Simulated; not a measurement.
## Electronic structure of CaMg6ZnO8 in real space

Input file:

```
crystal:
  lattice:
    - [4.37669116, 0.0, 0.0]
    - [0.0, 4.37669116, 0.0]
    - [0.0, 0.0, 8.65516329]
  atoms:
    - { symbol: Ca, position: [0.0, 0.0, 0.0] }
    - { symbol: Mg, position: [0.0, 0.0, 0.5] }
    - { symbol: Mg, position: [0.5, 0.5, 0.5] }
    - { symbol: Mg, position: [0.0, 0.5, 0.25581475] }
    - { symbol: Mg, position: [0.0, 0.5, 0.74418525] }
    - { symbol: Mg, position: [0.5, 0.0, 0.25581475] }
    - { symbol: Mg, position: [0.5, 0.0, 0.74418525] }
    - { symbol: Zn, position: [0.5, 0.5, 0.0] }
    - { symbol: O, position: [0.0, 0.0, 0.26434302] }
    - { symbol: O, position: [0.0, 0.0, 0.73565698] }
    - { symbol: O, position: [0.5, 0.5, 0.25305033] }
    - { symbol: O, position: [0.5, 0.5, 0.74694967] }
    - { symbol: O, position: [0.0, 0.5, 0.0] }
    - { symbol: O, position: [0.0, 0.5, 0.5] }
    - { symbol: O, position: [0.5, 0.0, 0.0] }
    - { symbol: O, position: [0.5, 0.0, 0.5] }
kpoints:
  mp_grid: { grid: [5, 5, 3] }
scf:
  occupations: { method: fermi_dirac, width: 0.02 }
hamiltonian:
  xc: r2scan
  pseudopotentials: { kind: paw, frozen_core: stored }
output:
  forces: true
  stress: true
  populations: true
  efg:
    quadrupole_moments_barn: { Ca: -0.0408, Mg: 0.1994, Zn: 0.122, O: -0.02558 }
  write_density: true
  write_potential: true
  elf: true
  volumetric_format: npy
```

Command:

```sh
dft run input.yaml --threads 1 --pin off --max-ram 3072MiB --backend cpu --events-out ev --progress --plain --runs-dir out
```

Below, planes, directions and counts refer to the conventional cell (a = 4.38 Å, b = 4.38 Å, c = 8.66 Å, α = 90.00°, β = 90.00°, γ = 90.00°).

Space group P4/mmm; a structure from a database of computed crystals, not necessarily the ambient phase; computed pressure about −5 GPa in this cell.

Theory: DFT, r2SCAN, plane-wave PAW, default files, scalar-relativistic, frozen cores.

The density is the valence pseudo-density of a PAW calculation; it isn't the true density close to the nuclei.

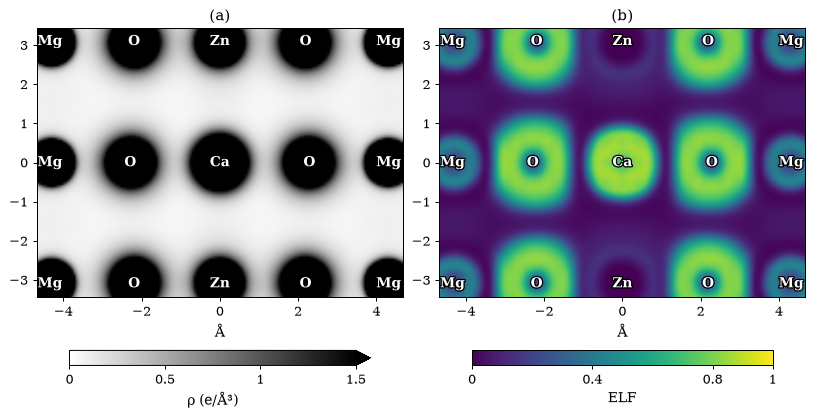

Figure 1. (a) valence pseudo-density; (b) ELF on the (110) plane of the conventional cell.

> Describe what can be read from this map.

- The plane passes through Ca, Mg, Zn and O nuclei.
- Mg–O (2.04 Å): ρ at the midpoint is about 0.39 e/Å³; the ELF peaks at about 0.85 in the valence shell of O, 0.7 Å from its nucleus, and is about 0.35 at the midpoint; a largely ionic contact.
- Zn–O (2.19 Å): the density is about 0.37 e/Å³ at the midpoint; the ELF peaks at about 0.80 in the valence shell of O, 0.6 Å from its nucleus, and is about 0.15 at the midpoint; no localised pair shows between them.
- Mg–O (2.14 Å): the density is about 0.31 e/Å³ at the midpoint; the ELF peaks at about 0.80 in the valence shell of O, 0.7 Å from its nucleus, and is about 0.35 at the midpoint; an ionic contact with no shared pair.
- Ca–O (2.29 Å): ρ at the midpoint is about 0.32 e/Å³; the ELF peaks at about 0.85 in the valence shell of O, 0.6 Å from its nucleus, and drops to about 0.05 between the two atoms: a closed-shell, largely ionic contact.
- Between the atoms the lowest density in this plane is 0.05 e/Å³.
- The features right at Ca lie inside the PAW spheres, where the map follows smoothed inner orbitals and isn't to be read closely.

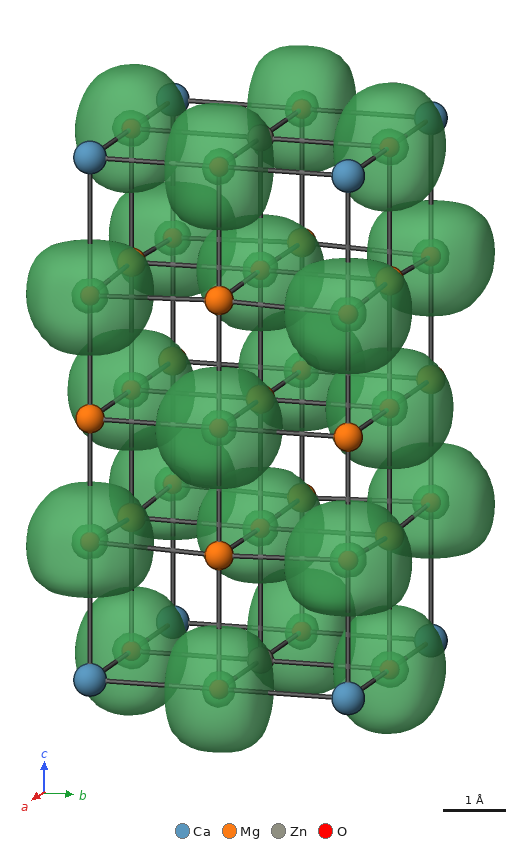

Figure 2. Isosurface of the electron localisation function at 0.6 (green), seen slightly off an axis. Only the valence region is drawn (cores and ρ < 0.01 e/Å³ removed). Sticks mark near contacts.

> Identify the bonds, lone pairs and shells in this picture.

The ELF exceeds this value in eight regions wrapped around O (the valence shell of each), counted in one cell of 16 atoms. Any copies at cell faces, edges or corners count once. Profiles from the grid: Ca–O (2.19 Å): the ELF peaks at about 0.85 in the valence shell of O, 0.6 Å from its nucleus, and drops to about 0.10 between the two atoms (a largely ionic contact).

> Does the calculation give a band gap?

It is gapped, with a Kohn–Sham gap of 3.5 eV on the k-point mesh (the band edges may lie off the mesh, which would make the gap smaller).

Run time: the run behind this (16 atoms in its input) took 31 s (wall time) on one thread of Intel Xeon Platinum 8259CL (Skylake/Cascade Lake), with a peak memory of 0.8 GiB. The host was shared, so the time is rough. The program was a development build.
